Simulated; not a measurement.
# Bands of Bi₂Te₃ along high-symmetry lines

Tellurobismuthite (Bi₂Te₃) in the trigonal space group R3̄m; a = 4.386 Å and c = 30.497 Å. The plot shows bands computed with PBE (a plane-wave cutoff of 420 eV and 9 × 9 × 9 k-points). Dots are the computed points. Zero is the top of the valence band.

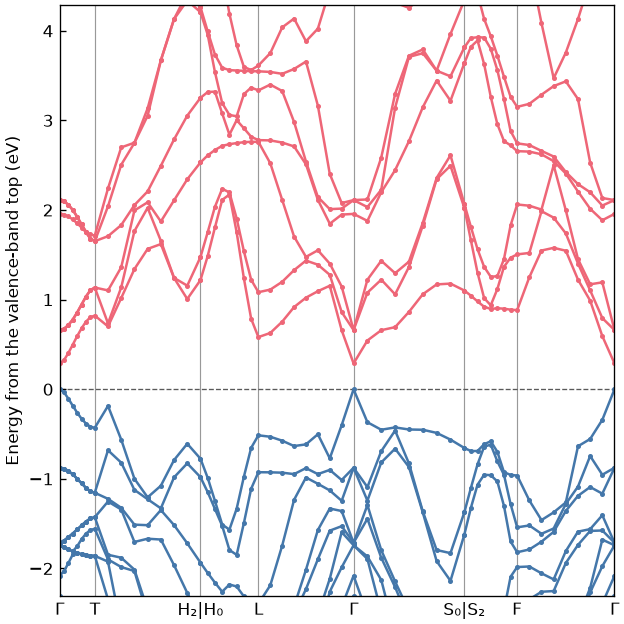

Both band edges lie at Γ on this path. The smallest gap on the path, 0.29 eV, is a vertical one to within 0.01 eV. No spin–orbit coupling is included, which for Bi and Te changes the bands noticeably.

| point | highest filled (eV) | lowest empty (eV) | difference (eV) |
| --- | --- | --- | --- |
| Γ | 0.00 | 0.29 | 0.29 |
| T | −0.43 | 0.82 | 1.25 |
| H₂ | −0.78 | 1.22 | 1.99 |
| H₀ | −0.78 | 1.22 | 1.99 |
| L | −0.51 | 0.58 | 1.10 |
| S₀ | −0.66 | 1.10 | 1.76 |
| S₂ | −0.66 | 1.10 | 1.76 |
| F | −0.96 | 0.88 | 1.85 |

Run times and hardware (PBE, Bi2Te3, 5 atoms, k-mesh 9×9×9, cutoff 420 eV), all on 4 threads of Arm Neoverse V2, shared host:

| run | dense mesh | wall time |
| --- | --- | --- |
| SCF | – | 9.9 s |
| SCF, dense-mesh levels and bands, from a saved state | 12×12×12 | 24 s |
